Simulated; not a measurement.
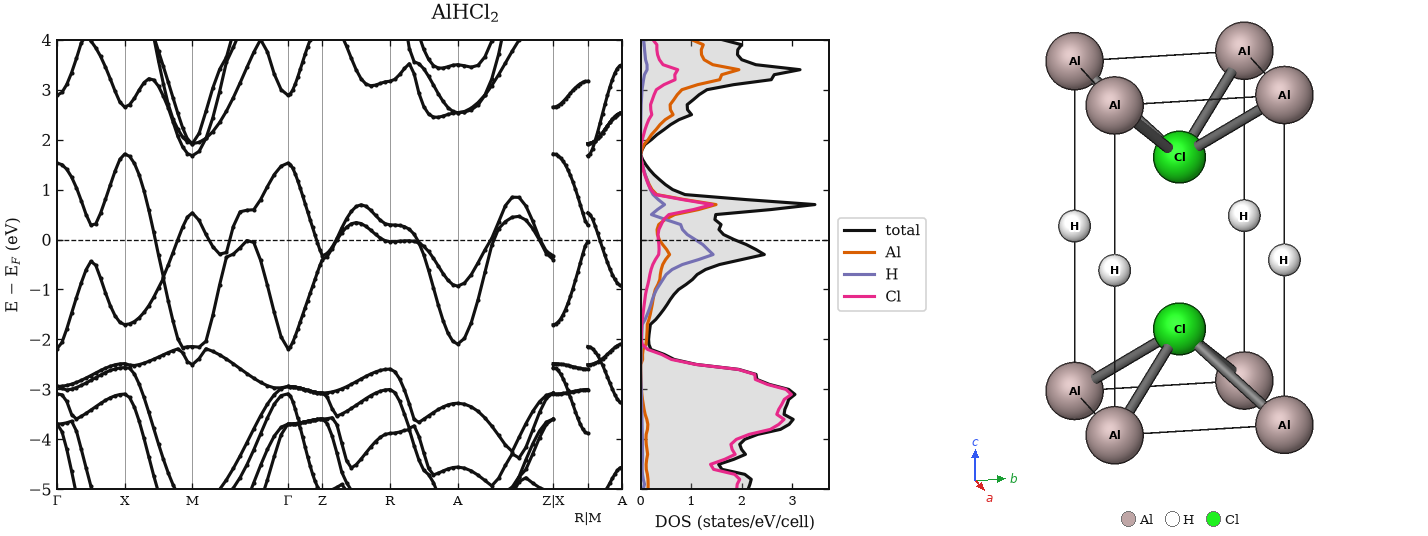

Band structure and density of states, beside the structure. Energies are counted from the Fermi level. The partial curves are projected on Löwdin-orthogonalised atomic shells.

System: AlHCl$_{2}$, space group P4/mmm (No. 123), 4 atoms in the cell.

```cif
data_structure
_symmetry_space_group_name_H-M 'P4/mmm'
_symmetry_Int_Tables_number 123
_cell_length_a 3.1840
_cell_length_b 3.1840
_cell_length_c 6.2351
_cell_angle_alpha 90.000
_cell_angle_beta 90.000
_cell_angle_gamma 90.000
_cell_volume 63.21
loop_
_atom_site_label
_atom_site_type_symbol
_atom_site_symmetry_multiplicity
_atom_site_Wyckoff_symbol
_atom_site_fract_x
_atom_site_fract_y
_atom_site_fract_z
_atom_site_occupancy
Al1 Al 1 a 0.00000 0.00000 0.00000 1
H1 H 1 b 0.00000 0.00000 0.50000 1
Cl1 Cl 2 h 0.50000 0.50000 0.23951 1
```

Level of theory: DFT PBE, scalar-relativistic, plane waves, PAW, no spin polarisation, 14×14×8 k mesh, 420 eV cutoff.

Metal, semiconductor or insulator?

A metal: 2 bands cross the Fermi level along this path.

What is the density of states at the Fermi level?

The density of states at the Fermi level is about 1.9 per eV and cell (mean within 0.25 eV), or 0.47 per atom.

Which states dominate at the Fermi level?

By projected weight, the states within 0.3 eV of the Fermi level are H (60 %), Al (20 %) and Cl (20 %).

The structure is an invented one, so it need not be a known or stable phase.

Timing: the PBE single point behind this (4 atoms in its input) took 71 s on one thread of Intel Xeon at 2.7 GHz, with a peak memory of 0.5 GiB. Launch command: `dft run input.yaml --threads 1 --pin off --max-ram 2560MiB --backend cpu --events-out ev --progress --plain --runs-dir out`. The host was shared with other jobs. The program was a development build.
